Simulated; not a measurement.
The system is GdCoC2, space group Amm2.

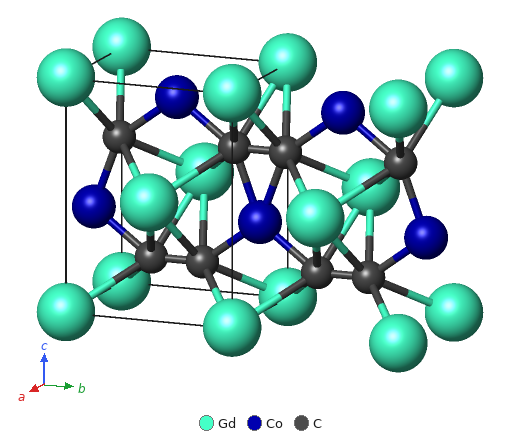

The structure (gadolinium teal, cobalt blue, carbon dark grey). 1×2×1 conventional cells are drawn. Some periodic images of atoms are drawn too.

```cif
data_structure
_symmetry_space_group_name_H-M 'P 1'
_symmetry_Int_Tables_number 1
_cell_length_a 3.6430
_cell_length_b 3.7467
_cell_length_c 3.7467
_cell_angle_alpha 73.506
_cell_angle_beta 90.000
_cell_angle_gamma 90.000
_cell_volume 49.04
loop_
_atom_site_label
_atom_site_type_symbol
_atom_site_fract_x
_atom_site_fract_y
_atom_site_fract_z
_atom_site_occupancy
Gd1 Gd 0.00000 0.00388 0.00388 1
Co2 Co 0.50000 0.38828 0.38828 1
C3 C 0.50000 0.84969 0.54313 1
C4 C 0.50000 0.54313 0.84969 1
```

Computed with an electronic-structure code: PBEsol with U = 6 eV on Gd f; plane-wave spin-polarised DFT, collinear, default PAW files, self-consistent single point. Settings: cutoff 420 eV, 12×12×12 k-mesh, Fermi-Dirac occupations, smearing width 0.1 eV, search for lower states off, initial order ferri +-, supercell matrix ([1, 0, 0], [0, 1, 0], [0, 0, 1]), start orbitals atoms, PAW set soft 2, starting moments 7 -2 0 0 μB. The run is spin-polarised. Functional: PBEsol with U = 6 eV on Gd f. The cell is a computed entry of a database, at its computed volume; whether it is the phase that this substance takes at low temperature was not checked, so the results belong to this structure alone. The program's own search for lower states was off in the run that this rests on. The 4f shell is half filled, so it carries no orbital moment to first order.

Predict the site moment.

By Hund's rule a half-filled 4f shell holds seven parallel spins, so Gd carries about 7 μB. The site moments add up to 6.86 μB, near the cell's 7.02 μB; the rest lies between the atoms. Symmetry leaves 3 kinds of site among the 4 atoms, and equivalent atoms carry values of equal size. Of the site moment by atom, the largest in size is 6.98 μB, on Gd1.

Site moment by atom:

```csv
atom,site moment (μB)
Gd1,6.98
Co2,-0.10
C3,-0.01
C4,-0.01
```

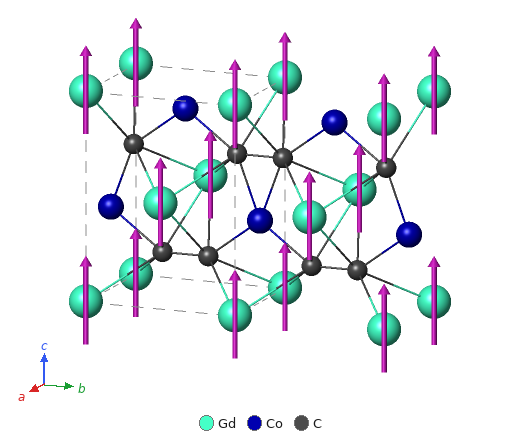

Site moment as arrows, the longest 6.98 μB. Up and down stand for the sign. Arrows give size and sign along the axis of quantisation, drawn up and down the page. 1×2×1 conventional cells are drawn.

The run (SCF, PBEsol+U, spin-polarised, GdCoC2, 4 atoms, k-mesh 12×12×12, cutoff 420 eV) took 16 s on 4 threads of AMD EPYC 9R45 (Zen 5), shared host.

[Logs and program files are shortened in this print: banners, set-up blocks, solver, clock and traceback lines can be left out without a mark of their own.]

[Logs are printed without paths, hosts, clocks, repeated set-up lines and the standing remarks that a program may print on its own settings, such as how far it seeks lower states.]

[Hosts, paths, dates, database ids (printed as entryN), source tags and the programs' standing remarks are cut or masked in the printed files.]

[Where a cell is said to come from a database of computed structures, the database is the Materials Project.]
